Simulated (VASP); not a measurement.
# Rb2CuNCl6: accuracy against cost in the smearing

Aim: find what the smearing change for Rb2CuNCl6, and what they cost. The atoms are off their equilibrium sites, so that forces can be compared too. The series runs use PBE, on a cell relaxed with PBE. The smearing tried: ISMEAR = -1, SIGMA = 0.01; ISMEAR = -1, SIGMA = 0.05; ISMEAR = -1, SIGMA = 0.1; ISMEAR = -1, SIGMA = 0.2; ISMEAR = -1, SIGMA = 0.5; ISMEAR = 1, SIGMA = 0.01; ISMEAR = 1, SIGMA = 0.05; ISMEAR = 1, SIGMA = 0.1; ISMEAR = 1, SIGMA = 0.2; ISMEAR = 1, SIGMA = 0.5; ISMEAR = -5. The cell is invented: it takes the structure of a Materials Project entry for Cs2CuAsCl6 (space group 225 there), with some of its atoms replaced by other elements, volume scaled by an estimate. It may not be a known or stable phase. Left out of this account: 2 further runs (self-consistent run: it shows nothing beyond the runs told; self-consistent run: a spoilt try).

Calculated with VASP 6.6.1; PBE, no spin polarisation; plane waves and PAW (Rb_sv, Cu, Cl, N); invented cell.

### Step 1. The structure

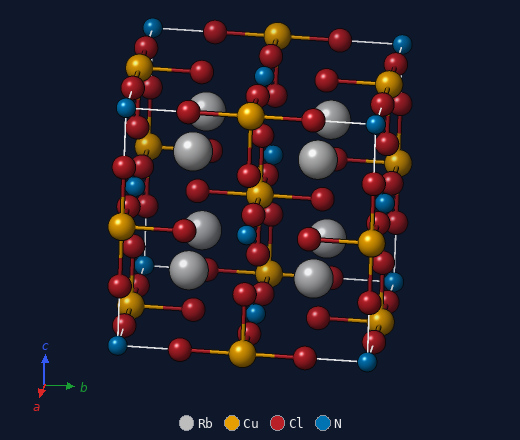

Start, viewed slightly off an axis; rubidium light grey, copper orange, chlorine red, nitrogen blue. This picture shows the conventional cell, with its axes. Some periodic images of atoms are drawn too.

### Step 2. Rough relaxation of the start cell

The start is only an estimate, so a cheap relaxation brings it near a minimum before any careful run. PBE, the usual starting point, adds the gradient of the density.

INCAR

```
SYSTEM = Rb2CuNCl6
PREC = Normal
ENCUT = 520
EDIFF = 1E-05
NELM = 60
ISMEAR = -1
SIGMA = 0.05
LREAL = .FALSE.
ALGO = Fast
GGA = PE
NBANDS = 48
LORBIT = 11
LWAVE = .FALSE.
LCHARG = .FALSE.
KPAR = 2
NCORE = 2
IBRION = 2
NSW = 40
ISIF = 3
EDIFFG = -0.04
```

POSCAR

```
Rb2CuNCl6
1.0
    0.0000000000      4.9581030000      4.9581030000
    4.9581030000      0.0000000000      4.9581030000
    4.9581030000      4.9581030000      0.0000000000
Rb Cu Cl N
2 1 6 1
Direct
    0.7500000000      0.7500000000      0.7500000000
    0.2500000000      0.2500000000      0.2500000000
    0.5000000000      0.5000000000      0.5000000000
    0.7500430000      0.2499570000      0.2499570000
    0.2499570000      0.2499570000      0.7500430000
    0.2499570000      0.7500430000      0.7500430000
    0.2499570000      0.7500430000      0.2499570000
    0.7500430000      0.2499570000      0.7500430000
    0.7500430000      0.7500430000      0.2499570000
    0.0000000000      0.0000000000      0.0000000000
```

KPOINTS

```
Automatic mesh
0
Gamma
3 3 3
0 0 0
```

Potentials, in the order of the species: Rb_sv, Cu, Cl and N (PBE family, release 64).

Command:

```console
$ mpirun -np 4 vasp_std
```

What it wrote:

```text
[banner, memory and clock lines left out]
running    4 mpi-ranks, on    1 nodes
 distrk:  each k-point on    2 cores,    2 groups
 distr:  one band on    2 cores,    1 groups

 POSCAR found type information on POSCAR RbCuClN
 POSCAR found :  4 types and      10 ions
 LDA part: xc-table for (Slater+PW92), standard interpolation
 POSCAR, INCAR and KPOINTS ok, starting setup
 FFT: planning ... GRIDC
 FFT: planning ... GRID_SOFT
 FFT: planning ... GRID
 WAVECAR not read
 entering main loop
       N       E                     dE             d eps       ncg     rms          rms(c)
DAV:   1     0.702586952567E+03    0.70259E+03   -0.32423E+04   384   0.150E+03
DAV:   2     0.761374383701E+02   -0.62645E+03   -0.59004E+03   408   0.345E+02
DAV:   3    -0.306690706531E+02   -0.10681E+03   -0.10341E+03   544   0.144E+02
DAV:   4    -0.370741827817E+02   -0.64051E+01   -0.63129E+01   512   0.346E+01
DAV:   5    -0.375135809744E+02   -0.43940E+00   -0.43862E+00   632   0.816E+00    0.444E+01
RMM:   6    -0.117757523409E+03   -0.80244E+02   -0.42766E+02   509   0.128E+02    0.405E+01
RMM:   7    -0.505287431639E+02    0.67229E+02   -0.11568E+02   398   0.496E+01    0.260E+01
RMM:   8    -0.511834746513E+02   -0.65473E+00   -0.11154E+02   484   0.402E+01    0.473E+01
RMM:   9    -0.345321001268E+02    0.16651E+02   -0.18171E+01   400   0.221E+01    0.141E+01
RMM:  10    -0.336784861994E+02    0.85361E+00   -0.16240E+00   423   0.767E+00    0.118E+01
RMM:  11    -0.358101501014E+02   -0.21317E+01   -0.24850E+00   473   0.947E+00    0.140E+01
RMM:  12    -0.342277615177E+02    0.15824E+01   -0.47015E-01   396   0.482E+00    0.118E+01
RMM:  13    -0.328726095412E+02    0.13552E+01   -0.41065E-01   411   0.344E+00    0.104E+01
RMM:  14    -0.314294782252E+02    0.14431E+01   -0.76822E-01   478   0.418E+00    0.835E+00
RMM:  15    -0.316762174074E+02   -0.24674E+00   -0.31097E-02   431   0.117E+00    0.876E+00
RMM:  16    -0.310127579481E+02    0.66346E+00   -0.20024E-01   468   0.254E+00    0.764E+00
RMM:  17    -0.303071731878E+02    0.70558E+00   -0.34025E-01   519   0.327E+00    0.585E+00
RMM:  18    -0.302098380092E+02    0.97335E-01   -0.27753E+00   591   0.936E+00    0.925E+00
RMM:  19    -0.300998740112E+02    0.10996E+00   -0.26592E-02   475   0.101E+00    0.775E+00
RMM:  20    -0.300158796213E+02    0.83994E-01   -0.20485E-02   462   0.900E-01    0.692E+00
RMM:  21    -0.303154062977E+02   -0.29953E+00   -0.11577E-01   528   0.180E+00    0.995E+00
RMM:  22    -0.303749077474E+02   -0.59501E-01   -0.53445E-02   543   0.812E-01    0.104E+01
RMM:  23    -0.302219015903E+02    0.15301E+00   -0.88738E-03   425   0.621E-01    0.908E+00
RMM:  24    -0.299807710362E+02    0.24113E+00   -0.37586E-02   481   0.116E+00    0.687E+00
RMM:  25    -0.298664263750E+02    0.11434E+00   -0.12906E-02   503   0.626E-01    0.568E+00
RMM:  26    -0.296808324980E+02    0.18559E+00   -0.61954E-02   575   0.147E+00    0.252E+00
RMM:  27    -0.296571421817E+02    0.23690E-01   -0.48648E-03   491   0.311E-01    0.210E+00
RMM:  28    -0.296356004025E+02    0.21542E-01   -0.58764E-03   484   0.387E-01    0.114E+00
RMM:  29    -0.296264523698E+02    0.91480E-02   -0.32321E-03   461   0.285E-01    0.785E-01
RMM:  30    -0.296205151058E+02    0.59373E-02   -0.29128E-03   465   0.239E-01    0.559E-01
RMM:  31    -0.296174633850E+02    0.30517E-02   -0.26339E-03   463   0.269E-01    0.341E-01
RMM:  32    -0.296185879925E+02   -0.11246E-02   -0.35281E-04   400   0.984E-02    0.608E-01
RMM:  33    -0.296179662171E+02    0.62178E-03   -0.90112E-05   358   0.658E-02    0.458E-01
RMM:  34    -0.296165343638E+02    0.14319E-02   -0.95537E-04   444   0.174E-01    0.130E-01
RMM:  35    -0.296163709216E+02    0.16344E-03   -0.15140E-04   366   0.663E-02    0.375E-02
RMM:  36    -0.296163694505E+02    0.14710E-05   -0.82393E-05   332   0.568E-02
   1 F= -.29616369E+02 E0= -.29596249E+02  d E =-.296164E+02
 curvature:   0.00 expect dE= 0.000E+00 dE for cont linesearch  0.000E+00
 trial: gam= 0.00000 g(F)=  0.308E-02 g(S)=  0.181E+00 ort = 0.000E+00 (trialstep = 0.100E+01)
 search vector abs. value=  0.184E+00
 bond charge predicted
       N       E                     dE             d eps       ncg     rms          rms(c)
DAV:   1    -0.316868997330E+02   -0.20705E+01   -0.31639E+01   480   0.602E+01    0.130E+01
RMM:   2    -0.370070258886E+02   -0.53201E+01   -0.26413E+01   425   0.336E+01    0.160E+01
RMM:   3    -0.304260903708E+02    0.65809E+01   -0.71483E+00   432   0.220E+01    0.552E+00
RMM:   4    -0.297630883333E+02    0.66300E+00   -0.17699E+00   422   0.101E+01    0.161E+00
RMM:   5    -0.297887102150E+02   -0.25622E-01   -0.11568E+00   409   0.345E+00    0.240E+00
RMM:   6    -0.297831897507E+02    0.55205E-02   -0.18324E-01   432   0.343E+00    0.207E+00
RMM:   7    -0.299055580821E+02   -0.12237E+00   -0.20312E-01   440   0.349E+00    0.442E+00
RMM:   8    -0.297747022892E+02    0.13086E+00   -0.10093E-01   448   0.245E+00    0.809E-01
RMM:   9    -0.297626900370E+02    0.12012E-01   -0.99833E-03   487   0.569E-01    0.198E-01
RMM:  10    -0.297626292205E+02    0.60816E-04   -0.47493E-03   491   0.289E-01    0.363E-01
RMM:  11    -0.297622235727E+02    0.40565E-03   -0.81400E-04   475   0.155E-01    0.201E-01
RMM:  12    -0.297619469122E+02    0.27666E-03   -0.81371E-04   446   0.180E-01    0.661E-02
RMM:  13    -0.297619570989E+02   -0.10187E-04   -0.45714E-04   434   0.789E-02    0.419E-02
RMM:  14    -0.297619694807E+02   -0.12382E-04   -0.12032E-04   337   0.450E-02    0.415E-02
RMM:  15    -0.297620020535E+02   -0.32573E-04   -0.74452E-05   306   0.381E-02    0.749E-02
RMM:  16    -0.297620051920E+02   -0.31385E-05   -0.60735E-05   280   0.304E-02
   2 F= -.29762005E+02 E0= -.29742123E+02  d E =-.145636E+00
[...]
3 F= -.29703282E+02 E0= -.29683422E+02  d E =-.869127E-01
[...]
4 F= -.29787640E+02 E0= -.29767712E+02  d E =-.171270E+00
[...]
5 F= -.29788110E+02 E0= -.29768179E+02  d E =-.171741E+00
[...]
6 F= -.29788318E+02 E0= -.29768459E+02  d E =-.171948E+00
[...]
7 F= -.29793669E+02 E0= -.29773462E+02  d E =-.535171E-02
[...]
8 F= -.29798747E+02 E0= -.29778217E+02  d E =-.104295E-01
 curvature:  -1.89 expect dE=-0.551E-02 dE for cont linesearch -0.235E-03
 ZBRENT: interpolating
 opt :   3.5836  next Energy=   -29.798943 (dE=-0.106E-01)
 bond charge predicted
       N       E                     dE             d eps       ncg     rms          rms(c)
DAV:   1    -0.297981931162E+02    0.55603E-03   -0.10789E-01   432   0.118E+00    0.182E-01
RMM:   2    -0.298001501011E+02   -0.19570E-02   -0.76552E-03   453   0.511E-01    0.510E-01
RMM:   3    -0.297988838530E+02    0.12662E-02   -0.16796E-03   411   0.313E-01    0.918E-02
RMM:   4    -0.297988220352E+02    0.61818E-04   -0.64245E-04   360   0.121E-01    0.490E-02
RMM:   5    -0.297988061974E+02    0.15838E-04   -0.76277E-05   310   0.591E-02    0.257E-02
RMM:   6    -0.297988018797E+02    0.43177E-05   -0.39627E-05   275   0.418E-02
   9 F= -.29798802E+02 E0= -.29778300E+02  d E =-.104843E-01
 curvature:  -1.58 expect dE=-0.415E-03 dE for cont linesearch -0.138E-06
 trial: gam= 0.09658 g(F)=  0.292E-05 g(S)=  0.260E-03 ort = 0.214E-04 (trialstep = 0.162E+01)
 search vector abs. value=  0.316E-03
 reached required accuracy - stopping structural energy minimisation
```

Elapsed: 48 s, on 4 MPI ranks of Intel Xeon 6975P-C (Granite Rapids), shared host; peak memory 0.81 GiB.

Lines that name or quote the potential files are left out of all logs, and their timing lines are given in words.

Parts of OUTCAR (step 2):

```text
ion  position               nearest neighbor table
   1  0.750  0.750  0.750-   6 3.51   8 3.51   9 3.51   4 3.51   7 3.51   9 3.51   4 3.51   5 3.51
                             8 3.51   5 3.51   6 3.51   7 3.51   3 4.29   3 4.29   3 4.29   3 4.29
   2  0.250  0.250  0.250-   4 3.51   8 3.51   9 3.51   6 3.51   7 3.51   9 3.51   5 3.51   6 3.51
                             8 3.51   4 3.51   5 3.51   7 3.51   3 4.29   3 4.29   3 4.29   3 4.29
   3  0.500  0.500  0.500-   4 2.48   5 2.48   6 2.48   7 2.48   8 2.48   9 2.48   2 4.29   2 4.29
                             2 4.29   1 4.29   1 4.29   1 4.29   2 4.29   1 4.29
   4  0.750  0.250  0.250-   3 2.48   1 3.51   2 3.51   1 3.51   2 3.51
   5  0.250  0.250  0.750-   3 2.48   1 3.51   2 3.51   1 3.51   2 3.51
   6  0.250  0.750  0.750-   3 2.48   1 3.51   1 3.51   2 3.51   2 3.51
   7  0.250  0.750  0.250-   3 2.48   1 3.51   2 3.51   1 3.51   2 3.51
   8  0.750  0.250  0.750-   3 2.48   1 3.51   1 3.51   2 3.51   2 3.51
   9  0.750  0.750  0.250-   3 2.48   1 3.51   1 3.51   2 3.51   2 3.51
  10  0.000  0.000  0.000-

  LATTYP: Found a face centered cubic cell.
 ALAT       =     9.9162060000

 Subroutine GETGRP returns: Found 48 space group operations
 (whereof 48 operations were pure point group operations)

The static configuration has the point symmetry O_h .

 Found      4 irreducible k-points:

   k-points           NKPTS =      4   k-points in BZ     NKDIM =      4   number of bands    NBANDS=     48

   dimension x,y,z NGX =    40 NGY =   40 NGZ =   40
   dimension x,y,z NGXF=    80 NGYF=   80 NGZF=   80

   ENCUT  =  520.0 eV  38.22 Ry    6.18 a.u.  13.04 13.04 13.04*2*pi/ulx,y,z

   NELECT =      76.0000    total number of electrons

 k-points in reciprocal lattice and weights: Automatic mesh
   0.00000000  0.00000000  0.00000000       0.037
   0.33333333  0.00000000  0.00000000       0.296
   0.33333333  0.33333333  0.00000000       0.222
  -0.33333333  0.33333333  0.00000000       0.444

 average (electrostatic) potential at core
       1 -35.5690       2 -35.5690       3 -69.4929       4 -93.3119       5 -93.3119
       6 -93.3119       7 -93.3119       8 -93.3119       9 -93.3119      10 -69.4556

 E-fermi :   1.2918

 k-point     1 :       0.0000    0.0000    0.0000
  band No.  band energies     occupation
    ...
     34       0.6771      1.99999
     35       0.6771      1.99999
     36       0.6771      1.99999
     37       1.3018      0.89976
     38       1.3018      0.89976
     39       1.9774      0.00000
     40       1.9774      0.00000
     41       1.9774      0.00000
     42       6.9067      0.00000
     43       7.3087      0.00000
    ...

 k-point     2 :       0.3333    0.0000    0.0000
  band No.  band energies     occupation
    ...
     35       0.1908      2.00000
     36       0.4400      2.00000
     37       0.5581      2.00000
     38       0.5581      2.00000
     39       1.2873      1.04531
     40       2.9006      0.00000
     41       2.9006      0.00000
     42       7.8852      0.00000
     43       7.9558      0.00000
     44       8.3928      0.00000
    ...

 k-point     3 :       0.3333    0.3333    0.0000
  band No.  band energies     occupation
    ...
     34       0.2038      2.00000
     35       0.2038      2.00000
     36       0.5158      2.00000
     37       0.6558      1.99999
     38       1.2945      0.97302
     39       2.1104      0.00000
     40       2.1104      0.00000
     41       2.5753      0.00000
     42       7.5827      0.00000
     43       8.3141      0.00000
    ...

  Total        0.1340833      0.1340833      0.1340833      0.0000000     -0.0000000      0.0000000
  in kB        0.9613544      0.9613544      0.9613544      0.0000000     -0.0000000      0.0000000
  external PRESSURE =       0.9613544 kB  Pullay stress =       0.0000000 kB

  energy-cutoff  :      520.00
  volume of cell :      223.46
      direct lattice vectors                 reciprocal lattice vectors
    -0.000000000  4.816415427  4.816415427    -0.103811643  0.103811643  0.103811643
     4.816415427 -0.000000000  4.816415427     0.103811643 -0.103811643  0.103811643
     4.816415427  4.816415427  0.000000000     0.103811643  0.103811643 -0.103811643

 POSITION                                       TOTAL-FORCE (eV/Angst)
 -----------------------------------------------------------------------------------
      7.22462      7.22462      7.22462        -0.000000     -0.000000     -0.000000
      2.40821      2.40821      2.40821         0.000000      0.000000      0.000000
      4.81642      4.81642      4.81642         0.000000      0.000000      0.000000
      2.37691      4.81642      4.81642        -0.003179      0.000000     -0.000000
      4.81642      4.81642      2.37691         0.000000      0.000000     -0.003179
      7.25592      4.81642      4.81642         0.003179      0.000000      0.000000
      4.81642      2.37691      4.81642         0.000000     -0.003179     -0.000000
      4.81642      7.25592      4.81642         0.000000      0.003179      0.000000
      4.81642      4.81642      7.25592         0.000000      0.000000      0.003179
      0.00000      0.00000      0.00000         0.000000     -0.000000     -0.000000
 -----------------------------------------------------------------------------------
    total drift:                               -0.000000      0.000000      0.000000

  FREE ENERGIE OF THE ION-ELECTRON SYSTEM (eV)
  ---------------------------------------------------
  free  energy   TOTEN  =       -29.7988018797 eV

  energy  without entropy=      -29.7577980328  energy(sigma->0) =      -29.77829996

 reached required accuracy - stopping structural energy minimisation

 total charge
# of ion       s       p       d       tot
------------------------------------------
    1        1.938   5.356   0.022   7.316
    2        1.938   5.356   0.022   7.316
    3        0.319   0.265   9.137   9.721
    4        1.613   3.448   0.000   5.061
    5        1.613   3.448   0.000   5.061
    6        1.613   3.448   0.000   5.061
    7        1.613   3.448   0.000   5.061
    8        1.613   3.448   0.000   5.061
    9        1.613   3.448   0.000   5.061
   10        1.424   1.801   0.000   3.224
--------------------------------------------------
tot         15.296  33.466   9.181  57.943

[... 1 further part left out ...]
```

CONTCAR:

```
Rb2CuNCl6
   1.00000000000000
    -0.0000000000000000    4.8164154268357509    4.8164154268357509
     4.8164154268357509   -0.0000000000000000    4.8164154268357509
     4.8164154268357509    4.8164154268357509    0.0000000000000000
  Rb              Cu              Cl              N
     2     1     6     1
Direct
     0.7500000000000000    0.7500000000000000    0.7500000000000000
     0.2500000000000000    0.2500000000000000    0.2500000000000000
     0.5000000000000000    0.5000000000000000    0.5000000000000000
     0.7532490510063093    0.2467509489936906    0.2467509489936906
     0.2467509489936906    0.2467509489936906    0.7532490510063093
     0.2467509489936906    0.7532490510063093    0.7532490510063093
     0.2467509489936906    0.7532490510063093    0.2467509489936906
     0.7532490510063093    0.2467509489936906    0.7532490510063093
     0.7532490510063093    0.7532490510063093    0.2467509489936906
     0.0000000000000000    0.0000000000000000    0.0000000000000000
```

This run has no spin polarisation, although Cu can carry a moment. The k-mesh is coarse for a metal. LASPH is off, so gradient terms of the non-spherical density inside the spheres are left out; for open d or f shells this can shift gaps and moments. This relaxation is a rough one on cheap settings, only to bring the start near its minimum. After so large a change of volume the plane waves of the start cell no longer fit, so the final stress carries a basis-set error. The run keeps the 48 symmetry operations of its start, so it cannot find a distortion of lower symmetry.

The steps of the relaxation:

```tsv
step	energy less that of the first step (eV)	largest force (eV/Å)	pressure (GPa)	volume (Å³)
1	0.0000	0.1031	-2.33	243.77
2	-0.1456	0.1180	-1.50	231.49
3	-0.0869	0.1755	2.34	212.15
4	-0.1713	0.1471	0.16	223.07
5	-0.1717	0.1492	0.11	223.57
6	-0.1719	0.1401	-0.19	224.07
7	-0.1773	0.1089	0.14	223.88
8	-0.1824	0.0121	0.32	223.38
9	-0.1824	0.0032	0.10	223.46
```

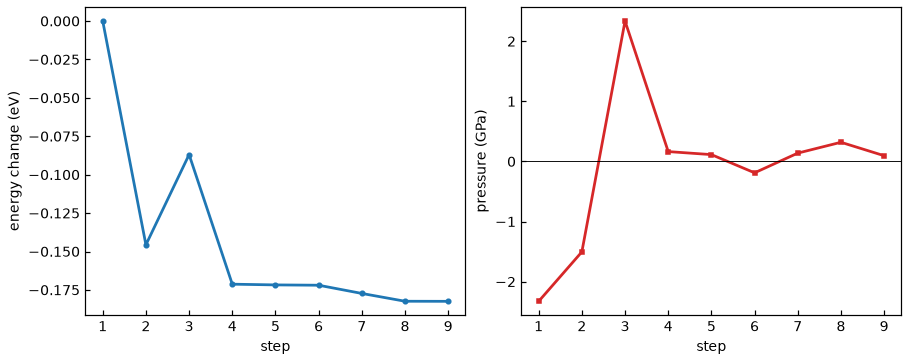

Energy and pressure along the relaxation.

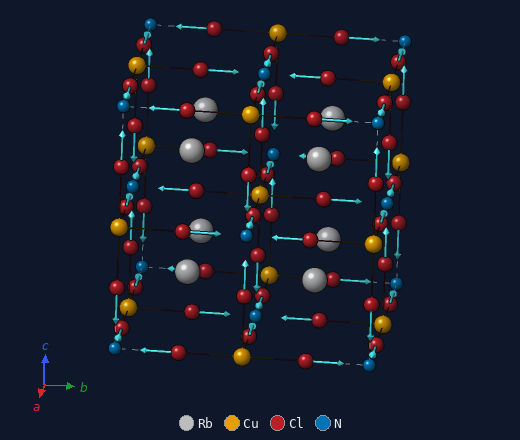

Displacements in the relaxation, exaggerated, measured against the changing cell; the longest in the cell stands for 0.03 Å. Some periodic images of atoms are drawn too.

```tsv
conventional cell, symmetrised	before	after	change
a (Å)	9.916	9.633	-2.9 %
b (Å)	9.916	9.633	-2.9 %
c (Å)	9.916	9.633	-2.9 %
volume (Å³/atom)	24.38	22.35	-8.3 %
```

The atoms that moved most (Å, as changes of fractional coordinates times the final cell):

```tsv
atom	dx	dy	dz	length
Cl4	-0.031	0.000	0.000	0.031
Cl5	0.000	0.000	-0.031	0.031
Cl7	0.000	-0.031	0.000	0.031
Cl6	0.031	0.000	0.000	0.031
Cl8	0.000	0.031	0.000	0.031
Cl9	0.000	0.000	0.031	0.031
```

The relaxed structure:

```xyz
10
Lattice="0.0000 4.8164 4.8164 4.8164 0.0000 4.8164 4.8164 4.8164 0.0000" Properties=species:S:1:pos:R:3 pbc="T T T"
Rb    7.2246    7.2246    7.2246
Rb    2.4082    2.4082    2.4082
Cu    4.8164    4.8164    4.8164
Cl    2.3769    4.8164    4.8164
Cl    4.8164    4.8164    2.3769
Cl    7.2559    4.8164    4.8164
Cl    4.8164    2.3769    4.8164
Cl    4.8164    7.2559    4.8164
Cl    4.8164    4.8164    7.2559
N     0.0000    0.0000    0.0000
```

This step gave:

```
electrons                       : 76
bands                           : 48
irreducible k-points            : 4
symmetry operations             : 48
free energy (TOTEN)             : -29.80 eV
energy at zero smearing         : -29.78 eV
Fermi energy                    : 1.292 eV
pressure                        : 0.09614 GPa
metallic                        : yes
SCF cycles over all ionic steps : 118
```

It ends with a largest force of 0.003 eV/Å and a pressure of 0.10 GPa.

(Continued in part 2 of 4.)

[Lines on the potential files, build, host, timing and source positions are cut from VASP's logs without a mark.]

[Logs are printed without paths, hosts, clocks, repeated set-up lines and the standing remarks that a program may print on its own settings, such as how far it seeks lower states.]

[Hosts, paths, dates, database ids (printed as entryN), source tags and the programs' standing remarks are cut or masked in the printed files.]

[A measured line is paired with the nearest computed mode of its activity, which favours agreement.]

[In band tables of VASP the shares of atoms and orbitals are scaled to a sum of 1 inside the atoms' spheres.]
